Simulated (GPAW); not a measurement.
# Momentum dependence of losses in AlAs

AlAs in the cubic space group F4̄3m; a = 5.661 Å. GPAW computed the loss function with LDA in the random-phase approximation, with local fields, on 12 × 12 × 12 k-points and with Lorentzian lines of 0.20 eV full width. Each curve belongs to one momentum that the fast electron hands over, and is widened by a Gaussian of 0.8 eV, much as a spectrometer would do.

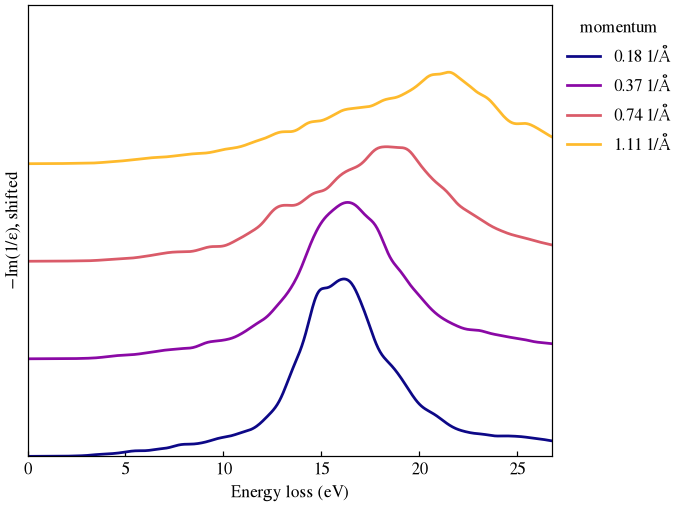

| momentum (1/Å) | highest point (eV) | its height |
| --- | --- | --- |
| 0.18 | 16.2 | 3.08 |
| 0.37 | 16.4 | 2.72 |
| 0.74 | 18.3 | 1.99 |
| 1.11 | 21.5 | 1.59 |

The highest point moves up with momentum, from 16.2 to 21.5 eV. Such a step can come from weight that passes from one maximum to another, rather than from one excitation that shifts. The momentum points along a cube edge.

Small ripples in the curves can come from the mesh.

Measured cost of this study's runs, whether or not they are used above (GPAW, LDA, AlAs, 2 atoms, cutoff 500 eV), all on 1 thread of Arm Neoverse V2, shared host:

| run | k-mesh | local-field cutoff | wall time |
| --- | --- | --- | --- |
| SCF | 7×7×7 | – | 3.5 s |
| states at fixed density | 12×12×12 | – | 49 s |
| loss spectrum | 12×12×12 | 80 eV | 29 s |

Each time is that of one step. Some steps read the files of earlier runs, which need not all be listed here.
